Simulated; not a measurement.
# YTiGe: one candidate structure, part 2 of 3

Where does YTiGe go from the start given, structure reported for this formula (I4/mmm, No. 139)?

DFT PBE, scalar-relativistic, plane waves, PAW. Earlier steps stand in the parts before.

## (3) Coarse relaxation

input.yaml

```yaml
crystal:
  lattice:
    - [-2.0245, 2.0245, 7.629]
    - [2.0245, -2.0245, 7.629]
    - [2.0245, 2.0245, -7.629]
  atoms:
    - { symbol: "Y", position: [0.333, 0.333, 0.0] }
    - { symbol: "Y", position: [0.667, 0.667, 0.0] }
    - { symbol: Ti, position: [0.5, 0.0, 0.5] }
    - { symbol: Ti, position: [0.0, 0.5, 0.5] }
    - { symbol: Ge, position: [0.136, 0.136, 0.0] }
    - { symbol: Ge, position: [0.864, 0.864, 0.0] }
basis:
  ecutwfc: 420
kpoints:
  mp_grid: { grid: [6, 6, 6] }
hamiltonian:
  xc: pbe
scf:
  occupations: { method: gaussian, width: 0.1 }
  lower_state_search: "off"
output:
  forces: true
  stress: true
  eigenvalues: true
relax:
  adjacent_minimum: "off"
  f_tol: 0.04
  max_steps: 70
  cell: { stress_tol: 0.4 }
```

Command:

```
> dft run input.yaml --threads 1 --pin off --max-ram 2560MiB --backend cpu --events-out ev --progress --plain --runs-dir out
```

Standard output:

```text
Warning: RAYON_NUM_THREADS=1 ignored (pool sized by the plan → 1); use --threads N
basis.fft_grid_basis auto: the FFT boxes are laid along the combinations [[1, 0, 1], [0, 1, 1], [0, 0, 1]] of the cell's own vectors, 4.049, 4.049 and 8.149 Å long. The dense box has 30×30×60 points. Along the cell's own vectors, as sized, it would have 60×60×60, 4.00 times as many. Of the 16 symmetry operations that the crystal satisfies within crystal.symmetry.tolerance (time reversal apart; of a slab, those that keep its plane) the dense box along the cell's own vectors carries 16, and the one as laid loses 12 of those. basis.fft_grid_basis: typed keeps the cell's own vectors: state it where this run's energies or levels are differenced outside the engine with another run's, or held beside a run that keeps those vectors.
Engine: dft, aarch64-unknown-linux-gnu
Pseudopotentials: kind: paw
Pseudopotential: Y, paw, valence charge 11, recommended cutoff 420 eV (normal), Y.paw
Pseudopotential: Ti, paw, valence charge 12, recommended cutoff 420 eV (normal), Ti.paw
Pseudopotential: Ge, paw, valence charge 14, recommended cutoff 420 eV (normal), Ge.paw
Functional definition: PBE
  parameter kappa = 0.804
  parameter beta = 0.06672455060314922
  exchange = pbe_x(kappa = kappa, mu = beta*pi^2/3)
  correlation = pbe_c(beta = beta)
Crystal: 6 atoms, lattice volume = 125.073 Å³
Basis set: ecut = 420 eV, 2477 PW (Γ), FFT grids on a1+a3, a2+a3, a3, exchange–correlation on 60×60×120 points (8 copies of the dense FFT grid, shifted against one another)
Bands: 45, of which v1, the nominal top of the filled ones, is band 37 counted from 1 (36 counted from 0)
Symmetry: 16 space group operations
Space group: I4/mmm (ITA 139), of the structure as read, at distance tolerance 5.0e-5 Å
k-points: 30 of 216
Non-local potential: Y, projectors of the file, l = 0: 3, l = 1: 2, l = 2: 2, l = 3: 1
Non-local potential: Ti, projectors of the file, l = 0: 3, l = 1: 2, l = 2: 3, l = 3: 1
Non-local potential: Ge, projectors of the file, l = 0: 2, l = 1: 2, l = 2: 3, l = 3: 1
PAW form: soft (Blöchl's): semilocal exchange-correlation on the pseudo side does not see the compensation charge
PAW one-centre angular grid: Y, 590 points (default); XC on 64 Gauss nodes
PAW one-centre angular grid: Ti, 590 points (default); XC on 64 Gauss nodes
PAW one-centre angular grid: Ge, 590 points (default); XC on 64 Gauss nodes
Initial density: superposition of atomic densities (neutral atoms: chi_scale 0, normalization atom), corrected by the library's trained network
Initial wavefunctions: pseudopotential atomic-orbital guess
Functional: x = pbe(κ = 0.804, μ = 0.2195149727645171), c = pbe(β = 0.06672455060314922)
SCF iter   1: F=—  HF=-21290.402194 eV  |F-HF|=—  |Δ(HF+E_count)|=         —  Δρ=3.25e-3  dr2=1.75e-2  ethr=1.77e-3  ⟨swp⟩=5.7  Hψ=5392  notcnv=0
preconditioner: auto → Kerker (q_TF=auto, 2.500 Å⁻¹)  [metal: Δε(μ)=0.016 eV  Ē_g=16.271 eV  σ=0.100 eV  W_gap=0.09  n_scr=34 (ndim 8)  ℏωp=24.4 eV  f_vac=0.000  D(μ)=9.67/eV (n_scr^D=120)]
SCF iter   2: F=—  HF=-21290.401371 eV  |F-HF|=—  |Δ(HF+E_count)|=   8.24e-4  Δρ=1.58e-3  dr2=4.28e-3  ethr=2.36e-5  ⟨swp⟩=1.2  Hψ=1598  notcnv=0
SCF iter   3: F=—  HF=-21290.401226 eV  |F-HF|=—  |Δ(HF+E_count)|=   1.45e-4  Δρ=3.94e-4  dr2=2.90e-4  ethr=5.78e-6  ⟨swp⟩=1.4  Hψ=1352  notcnv=0
SCF iter   4: F=—  HF=-21290.401222 eV  |F-HF|=—  |Δ(HF+E_count)|=   4.07e-6  Δρ=9.62e-5  dr2=1.10e-5  ethr=3.92e-7  ⟨swp⟩=2.7  Hψ=2017  notcnv=0
SCF iter   5: F=—  HF=-21290.401196 eV  |F-HF|=—  |Δ(HF+E_count)|=   2.53e-5  Δρ=4.88e-5  dr2=2.74e-6  ethr=1.48e-8  ⟨swp⟩=2.0  Hψ=2007  notcnv=0
SCF iter   6: F=—  HF=-21290.401195 eV  |F-HF|=—  |Δ(HF+E_count)|=   1.07e-6  Δρ=1.97e-5  dr2=4.00e-7  ethr=3.71e-9  ⟨swp⟩=2.0  Hψ=2004  notcnv=0
SCF iter   7: F=-21290.401195 eV  HF=-21290.401195 eV  |F-HF|=1.65e-8  |Δ(HF+E_count)|=   1.76e-8  Δρ=4.17e-6  dr2=3.90e-8  ethr=1.35e-10  ⟨swp⟩=8.2  Hψ=4663  notcnv=0
SCF 1 converged in 7 iterations: F = -21290.401195 eV  dr2 = 3.90e-8
relax step   1: F+E_penalty+E_count = -21290.40119539 eV  Δ(F+E_penalty+E_count) = +0.000e0 eV  max|allowed force component| = 1.197e0 eV/Å  Δτ_max = 0.0000 Å  P = +1.468 GPa  Ω = 125.073 Å³  (7 SCF iters, dr2 threshold 1.00e-7 eV, accepted)
Crystal: 6 atoms, lattice volume = 127.666 Å³
Basis set: ecut = 420 eV, 2509 PW (Γ), FFT grids on a1+a3, a2+a3, a3, exchange–correlation on 60×60×120 points (8 copies of the dense FFT grid, shifted against one another)
Initial density: handed on by an earlier stage of this run
Initial wavefunctions: those handed on with the density
SCF iter   1: F=—  HF=-21290.863601 eV  |F-HF|=—  |Δ(HF+E_count)|=         —  Δρ=2.01e-2  dr2=2.74e0  ethr=3.10e-3  ⟨swp⟩=8.5  Hψ=5061  notcnv=0
preconditioner: auto → Kerker (q_TF=auto, 2.491 Å⁻¹)  [metal: Δε(μ)=0.023 eV  Ē_g=16.374 eV  σ=0.100 eV  W_gap=0.13  n_scr=34 (ndim 8)  ℏωp=24.1 eV  f_vac=0.000  D(μ)=11.10/eV (n_scr^D=136)]
SCF iter   2: F=—  HF=-21290.751673 eV  |F-HF|=—  |Δ(HF+E_count)|=   1.12e-1  Δρ=9.32e-3  dr2=5.13e-1  ethr=3.10e-3  ⟨swp⟩=1.0  Hψ=1590  notcnv=0
SCF iter   3: F=—  HF=-21290.720990 eV  |F-HF|=—  |Δ(HF+E_count)|=   3.07e-2  Δρ=2.06e-3  dr2=8.20e-3  ethr=6.93e-4  ⟨swp⟩=1.9  Hψ=1392  notcnv=0  defer=27
SCF iter   4: F=—  HF=-21290.720628 eV  |F-HF|=—  |Δ(HF+E_count)|=   3.62e-4  Δρ=6.12e-4  dr2=6.70e-4  ethr=1.11e-5  ⟨swp⟩=2.0  Hψ=1574  notcnv=0  defer=28
SCF iter   5: F=—  HF=-21290.720547 eV  |F-HF|=—  |Δ(HF+E_count)|=   8.12e-5  Δρ=2.08e-4  dr2=1.06e-4  ethr=9.05e-7  ⟨swp⟩=2.0  Hψ=2055  notcnv=0  defer=28
SCF iter   6: F=—  HF=-21290.720554 eV  |F-HF|=—  |Δ(HF+E_count)|=   7.25e-6  Δρ=8.10e-5  dr2=8.67e-6  ethr=1.44e-7  ⟨swp⟩=2.0  Hψ=2122  notcnv=0  defer=35
SCF iter   7: F=—  HF=-21290.720547 eV  |F-HF|=—  |Δ(HF+E_count)|=   6.42e-6  Δρ=3.02e-5  dr2=4.03e-6  ethr=1.17e-8  ⟨swp⟩=2.0  Hψ=2070  notcnv=0  defer=35
SCF iter   8: F=-21290.720547 eV  HF=-21290.720547 eV  |F-HF|=2.03e-7  |Δ(HF+E_count)|=   3.85e-8  Δρ=8.96e-6  dr2=2.97e-7  ethr=8.11e-10  ⟨swp⟩=8.3  Hψ=4929  notcnv=0
the search or the solves at the SCF's close seem to have found levels that the self-consistency loop had missed (the run counts 1). By its estimate they hold under 1e-12 electrons; where the run keeps them, the occupations were computed again with them
SCF 2 converged in 8 iterations: F = -21290.720547 eV  dr2 = 2.97e-7
relax step   2: F+E_penalty+E_count = -21290.72054722 eV  Δ(F+E_penalty+E_count) = -3.194e-1 eV  max|allowed force component| = 1.503e-1 eV/Å  Δτ_max = 0.1958 Å  P = -0.776 GPa  Ω = 127.666 Å³  energy of the carried Pulay correction = -2.432e-4 eV  (8 SCF iters, dr2 threshold 6.00e-7 eV, accepted)
Crystal: 6 atoms, lattice volume = 126.465 Å³
Basis set: ecut = 420 eV, 2501 PW (Γ), FFT grids on a1+a3, a2+a3, a3, exchange–correlation on 60×60×120 points (8 copies of the dense FFT grid, shifted against one another)
iter 1 solved again at ethr=2.07e-4 eV; its pass at ethr=3.10e-3 eV (dr2=1.53e-1 eV) is discarded
SCF iter   1: F=—  HF=-21290.733857 eV  |F-HF|=—  |Δ(HF+E_count)|=         —  Δρ=4.15e-3  dr2=1.50e-1  ethr=2.07e-4  ⟨swp⟩=1.0  Hψ=5156  notcnv=0
preconditioner: auto → Kerker (q_TF=auto, 2.495 Å⁻¹)  [metal: Δε(μ)=0.006 eV  Ē_g=16.243 eV  σ=0.100 eV  W_gap=0.04  n_scr=34 (ndim 8)  ℏωp=24.3 eV  f_vac=0.000  D(μ)=11.11/eV (n_scr^D=136)]
SCF iter   2: F=—  HF=-21290.728438 eV  |F-HF|=—  |Δ(HF+E_count)|=   5.42e-3  Δρ=1.62e-3  dr2=2.61e-2  ethr=2.03e-4  ⟨swp⟩=1.0  Hψ=1350  notcnv=0
SCF iter   3: F=—  HF=-21290.727104 eV  |F-HF|=—  |Δ(HF+E_count)|=   1.33e-3  Δρ=4.55e-4  dr2=2.66e-4  ethr=3.53e-5  ⟨swp⟩=1.2  Hψ=1355  notcnv=0
SCF iter   4: F=—  HF=-21290.727145 eV  |F-HF|=—  |Δ(HF+E_count)|=   4.11e-5  Δρ=1.52e-4  dr2=2.50e-5  ethr=3.59e-7  ⟨swp⟩=2.0  Hψ=2172  notcnv=0
SCF iter   5: F=—  HF=-21290.727119 eV  |F-HF|=—  |Δ(HF+E_count)|=   2.53e-5  Δρ=5.00e-5  dr2=3.66e-6  ethr=3.38e-8  ⟨swp⟩=2.0  Hψ=2099  notcnv=0
SCF iter   6: F=-21290.727119 eV  HF=-21290.727119 eV  |F-HF|=1.45e-7  |Δ(HF+E_count)|=   2.08e-7  Δρ=1.51e-5  dr2=3.45e-7  ethr=8.11e-10  ⟨swp⟩=6.3  Hψ=4975  notcnv=0
SCF 3 converged in 6 iterations: F = -21290.727119 eV  dr2 = 3.45e-7
relax step   3: F+E_penalty+E_count = -21290.72711900 eV  Δ(F+E_penalty+E_count) = -6.572e-3 eV  max|allowed force component| = 4.859e-2 eV/Å  Δτ_max = 0.0195 Å  P = +0.330 GPa  Ω = 126.465 Å³  energy of the carried Pulay correction = -1.312e-4 eV  (6 SCF iters, dr2 threshold 6.00e-7 eV, accepted)
Crystal: 6 atoms, lattice volume = 126.932 Å³
iter 1 solved again at ethr=3.03e-7 eV; its pass at ethr=3.10e-3 eV (dr2=2.24e-4 eV) is discarded
SCF iter   1: F=—  HF=-21290.727906 eV  |F-HF|=—  |Δ(HF+E_count)|=         —  Δρ=4.52e-4  dr2=2.49e-4  ethr=3.03e-7  ⟨swp⟩=2.0  Hψ=6249  notcnv=0
preconditioner: auto → Kerker (q_TF=auto, 2.494 Å⁻¹)  [metal: Δε(μ)=0.028 eV  Ē_g=16.272 eV  σ=0.100 eV  W_gap=0.16  n_scr=34 (ndim 8)  ℏωp=24.2 eV  f_vac=0.000  D(μ)=11.62/eV (n_scr^D=160)]
SCF iter   2: F=—  HF=-21290.727924 eV  |F-HF|=—  |Δ(HF+E_count)|=   1.79e-5  Δρ=2.48e-4  dr2=6.27e-5  ethr=3.03e-7  ⟨swp⟩=1.0  Hψ=1350  notcnv=0
SCF iter   3: F=—  HF=-21290.727920 eV  |F-HF|=—  |Δ(HF+E_count)|=   3.76e-6  Δρ=5.53e-5  dr2=3.39e-6  ethr=8.47e-8  ⟨swp⟩=2.0  Hψ=2047  notcnv=0
SCF iter   4: F=—  HF=-21290.727919 eV  |F-HF|=—  |Δ(HF+E_count)|=   1.39e-6  Δρ=2.14e-5  dr2=7.12e-7  ethr=4.58e-9  ⟨swp⟩=2.0  Hψ=2122  notcnv=0
iter 5 did not close the SCF: its close was put off for the readings that it lacked (scf_convergence_deferred on its scf_iter line)
SCF iter   5: F=-21290.727919 eV  HF=-21290.727919 eV  |F-HF|=3.84e-8  |Δ(HF+E_count)|=   8.20e-8  Δρ=6.91e-6  dr2=5.95e-8  ethr=9.62e-10  ⟨swp⟩=2.0  Hψ=2167  notcnv=0
SCF iter   6: F=-21290.727919 eV  HF=-21290.727919 eV  |F-HF|=2.00e-9  |Δ(HF+E_count)|=   1.18e-8  Δρ=1.73e-6  dr2=4.69e-9  ethr=8.04e-11  ⟨swp⟩=2.0  Hψ=4367  notcnv=0
SCF 4 converged in 6 iterations: F = -21290.727919 eV  dr2 = 4.69e-9
relax step   4: F+E_penalty+E_count = -21290.72791886 eV  Δ(F+E_penalty+E_count) = -7.999e-4 eV  max|allowed force component| = 1.025e-2 eV/Å  Δτ_max = 0.0054 Å  P = -0.040 GPa  Ω = 126.932 Å³  energy of the carried Pulay correction = -1.749e-4 eV  (6 SCF iters, dr2 threshold 6.00e-7 eV, accepted)
Initial wavefunctions: pseudopotential atomic-orbital guess (no wavefunctions were taken with the density)
iter 1 solved again at ethr=2.80e-7 eV; its pass at ethr=3.10e-3 eV (dr2=2.07e-4 eV) is discarded
SCF iter   1: F=—  HF=-21290.726783 eV  |F-HF|=—  |Δ(HF+E_count)|=         —  Δρ=4.72e-4  dr2=7.80e-6  ethr=2.80e-7  ⟨swp⟩=3.0  Hψ=8253  notcnv=0
preconditioner: auto → Kerker (q_TF=auto, 2.494 Å⁻¹)  [metal: Δε(μ)=0.028 eV  Ē_g=16.270 eV  σ=0.100 eV  W_gap=0.15  n_scr=34 (ndim 8)  ℏωp=24.2 eV  f_vac=0.000  D(μ)=11.62/eV (n_scr^D=160)]
SCF iter   2: F=—  HF=-21290.727773 eV  |F-HF|=—  |Δ(HF+E_count)|=   9.90e-4  Δρ=2.39e-4  dr2=1.74e-6  ethr=1.05e-8  ⟨swp⟩=1.2  Hψ=1357  notcnv=0
SCF iter   3: F=—  HF=-21290.728080 eV  |F-HF|=—  |Δ(HF+E_count)|=   3.07e-4  Δρ=5.30e-5  dr2=1.33e-7  ethr=2.35e-9  ⟨swp⟩=1.0  Hψ=1350  notcnv=0
SCF iter   4: F=—  HF=-21290.728096 eV  |F-HF|=—  |Δ(HF+E_count)|=   1.59e-5  Δρ=3.65e-6  dr2=3.41e-9  ethr=1.80e-10  ⟨swp⟩=2.0  Hψ=1668  notcnv=0
iter 5 did not close the SCF: its close was put off for the readings that it lacked (scf_convergence_deferred on its scf_iter line)
SCF iter   5: F=-21290.728096 eV  HF=-21290.728096 eV  |F-HF|=4.00e-11  |Δ(HF+E_count)|=   4.26e-8  Δρ=7.17e-7  dr2=6.12e-10  ethr=4.61e-12  ⟨swp⟩=2.0  Hψ=2137  notcnv=0
SCF iter   6: F=-21290.728096 eV  HF=-21290.728096 eV  |F-HF|=6.18e-11  |Δ(HF+E_count)|=  2.51e-10  Δρ=1.86e-7  dr2=5.86e-11  ethr=1.00e-12  ⟨swp⟩=1.7  Hψ=3770  notcnv=0
SCF 5 converged in 6 iterations: F = -21290.728096 eV  dr2 = 5.86e-11
relax step   5: F+E_penalty+E_count = -21290.72809629 eV  Δ(F+E_penalty+E_count) = -1.774e-4 eV  max|allowed force component| = 1.024e-2 eV/Å  Δτ_max = 0.0000 Å  P = -0.040 GPa  Ω = 126.932 Å³  stress off target by 5.86e-2 GPa  SCF on the basis re-selected at this cell (its energy is not comparable with the rows above)  (6 SCF iters)
basis re-selected at this cell: Δ(F+E_penalty+E_count) = -1.774e-4 eV, ΔP = -0.000 GPa vs the last step (what re-selecting the basis moved, of the pressure what is left beyond the Pulay correction that the steps carried, after the strain that the cell walked since its last selection, with what the two solves' SCF thresholds leave and, on support functions, any second-order correction that the steps lacked; it is no measure of the basis error at this ecutwfc). This SCF's stress stands 5.86e-2 GPa from its target on what of the cell is left free (relax.cell.stress_tol is 4.00e-1 GPa) and its largest allowed force component is 1.02e-2 eV/Å (relax.f_tol is 4.00e-2 eV/Å): within both
SCF converged after 6 iterations
Free energy (F): -21290.728096 eV
Harris-Foulkes:  -21290.728096 eV  (|F-HF|=6.18e-11)
Internal energy: -21290.669990 eV  (E = F + TS)
E sigma→0 (E₀):  -21290.699043 eV
Entropy (-TS):   -0.058107 eV (-9.684 meV/atom)
Fermi energy:    11.655882 eV
--- Per-component energies (eV) ---
  E_band       = -731.202434
  E_kinetic    = 1380.807156
  E_local      = -7907.679637  (includes V_loc(G=0)·N_el)
  E_nonlocal   = 953.250566
  E_hartree    = 3346.381937
  E_xc         = -695.452486
  E_vxc        = -774.993050  (∫ρ·V_xc dr)
  E_paw        = -11786.255582  (= ΣΔE_a)
  E_vpaw       = -1075.352588  (= ΣTr[D̂ρ^β])
  E_aug_tail   = 0.000885  (compensation charges beyond the density's cutoff)
  E_ewald      = -6581.722829
  E_smearing   = -0.058107  (= −TS)
  E_closure    = -0.000000  (closes the sum)
  Σ components = -21290.728096   (vs F -21290.728096, Δ=0.00e0)
--- Forces (eV/Å), atoms counted from 1 ---
  atom   1  Y     -0.00000000     0.00000000    -0.01023999
  atom   2  Y     -0.00000000    -0.00000000     0.01023999
  atom   3  Ti     0.00000000     0.00000000    -0.00000000
  atom   4  Ti     0.00000000     0.00000000    -0.00000000
  atom   5  Ge    -0.00000000     0.00000000    -0.00341101
  atom   6  Ge     0.00000000    -0.00000000     0.00341101
  max |Σ_I F_I| component: 4.34e-18 eV/Å
--- Stress (GPa, compression-positive) ---
       -0.058622       0.000000      -0.000000
        0.000000      -0.058622      -0.000000
       -0.000000      -0.000000      -0.002962
  P = ⅓ Tr σ = -0.0401 GPa (-0.401 kbar)
--- Band table (eV; the first three rows and the last of 30) ---
  k-point 0: bands = ["-45.0894", "-44.9951", "-30.6096", "-30.5816", "-21.4680", "-21.4680", "-21.4161", "-21.3204", "-21.0984", "-21.0984", "-11.9250", "-11.9201", "-11.9197", "-11.9191", "-11.9191", "-11.9144", "-11.9132", "-11.9132", "-11.9117", "-11.9054", "-10.6756", "-10.6502", "-10.6502", "-10.5547", "-10.5547", "-10.5428", "2.2070", "3.3900", "7.3078", "9.4699", "10.1127", "10.1127", "10.4203", "10.9190", "11.2094", "11.4751", "11.4751", "11.5456", "11.5745", "13.0668", "13.0668", "14.2851", "14.3212", "14.3212", "14.4408"]
  k-point 1: bands = ["-45.0775", "-45.0067", "-30.6037", "-30.5827", "-21.4858", "-21.4038", "-21.3757", "-21.3319", "-21.1982", "-21.0870", "-11.9322", "-11.9316", "-11.9218", "-11.9208", "-11.9151", "-11.9140", "-11.9124", "-11.9122", "-11.9095", "-11.9057", "-10.6874", "-10.6767", "-10.6682", "-10.5710", "-10.5690", "-10.5235", "2.6344", "3.6155", "7.7836", "9.3423", "9.5676", "9.8975", "9.9251", "10.3144", "10.5819", "11.3274", "11.4752", "11.5740", "12.0312", "12.8065", "13.4109", "14.0962", "14.1603", "14.2188", "14.2780"]
  k-point 2: bands = ["-45.0535", "-45.0299", "-30.5919", "-30.5849", "-21.5344", "-21.3805", "-21.3789", "-21.3549", "-21.1979", "-21.0540", "-11.9374", "-11.9362", "-11.9214", "-11.9184", "-11.9177", "-11.9132", "-11.9121", "-11.9074", "-11.9068", "-11.9050", "-10.7311", "-10.7228", "-10.6696", "-10.6054", "-10.5895", "-10.5292", "3.4200", "3.8023", "8.5544", "8.7881", "8.9031", "9.1488", "9.8316", "10.0359", "10.9889", "11.1600", "11.5460", "11.6798", "11.6884", "11.9779", "13.5717", "13.6095", "13.7094", "13.9791", "14.5012"]
  k-point 29: bands = ["-45.0894", "-44.9951", "-30.6098", "-30.5814", "-21.4680", "-21.4680", "-21.4161", "-21.3203", "-21.0984", "-21.0984", "-11.9200", "-11.9198", "-11.9181", "-11.9162", "-11.9162", "-11.9161", "-11.9161", "-11.9145", "-11.9124", "-11.9116", "-10.6687", "-10.6492", "-10.6492", "-10.5556", "-10.5556", "-10.5503", "2.5044", "2.9618", "7.7085", "9.5611", "9.7455", "10.0138", "10.0138", "10.7561", "10.9239", "11.7328", "11.7328", "11.8123", "12.5726", "13.5096", "13.5096", "13.6359", "13.6359", "13.8249", "14.1902"]
--- Relaxed structure (4 steps of the walk, 4 accepted, 1 SCFs on fresh bases) ---
  F+E_penalty+E_count = -21290.72809629 eV   max|allowed force component| = 1.024e-2 eV/Å   (the final SCF, on the basis selected at the relaxed cell)
  cell:  # Å, volume = 126.9322 Å³
    - [-2.0285245427012697, 2.0285245427012697, 7.711721282863459]
    - [2.0285245427012697, -2.0285245427012697, 7.711721282863459]
    - [2.0285245427012697, 2.0285245427012697, -7.711721282863459]
  atoms:
    - { symbol: Y, position: [0.32691470634164504, 0.32691470634164504, 6.416773529123915e-34] }
    - { symbol: Y, position: [0.6730852936583549, 0.6730852936583549, 8.953746827767461e-34] }
    - { symbol: Ti, position: [0.49999999999999994, 2.179110409155111e-19, 0.49999999999999994] }
    - { symbol: Ti, position: [2.1791104091551186e-19, 0.49999999999999994, 0.49999999999999994] }
    - { symbol: Ge, position: [0.12224762519216427, 0.12224762519216427, -1.0349565989427439e-34] }
    - { symbol: Ge, position: [0.8777523748078357, 0.8777523748078357, -3.316581190302566e-35] }
```

It took 69 s on 1 thread of Arm Neoverse V1, shared host; peak memory 0.48 GiB.

Relaxation path:

```
step  energy from step 1 (eV/cell)  largest force component (eV/Å)  pressure (GPa)  volume (Å³)
   1                        0.0000                          1.1965            1.47       125.07
   2                       -0.3194                          0.1503           -0.78       127.67
   3                       -0.3259                          0.0486            0.33       126.47
   4                       -0.3267                          0.0102           -0.04       126.93
   5                       -0.3269                          0.0102           -0.04       126.93
```

Step 1 is the start. Step 5 repeats the geometry before it on a plane-wave basis chosen anew for that cell, so its energy need not be comparable with the rows above.

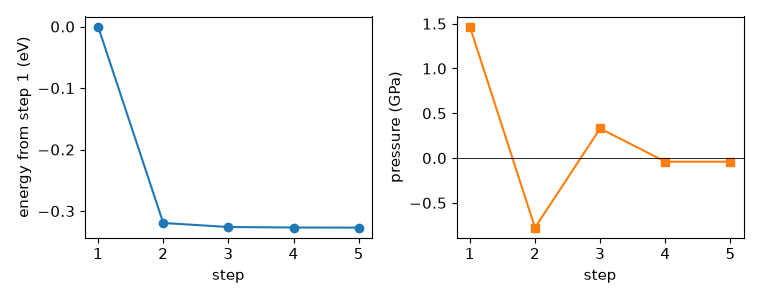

Energy and pressure along the relaxation.

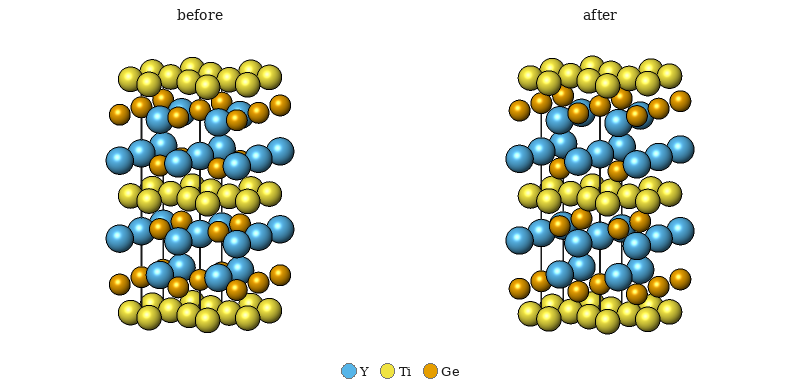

Before and after, at one scale.

Lengths and angles in the start's conventional setting:

|  | before | after | change |
| --- | --- | --- | --- |
| a (Å) | 4.049 | 4.057 | +0.2 % |
| b (Å) | 4.049 | 4.057 | +0.2 % |
| c (Å) | 15.258 | 15.423 | +1.1 % |
| volume (Å³/atom) | 20.85 | 21.16 | +1.5 % |
| shortest distance (Å) | 2.863 | 2.769 | -3.3 % |
| space group (0.01 Å) | I4/mmm | I4/mmm | same |

Forces and stress were held to the start's 16 operations: a distortion of lower symmetry was not tested.

(Part 2 of 3 ends here.)
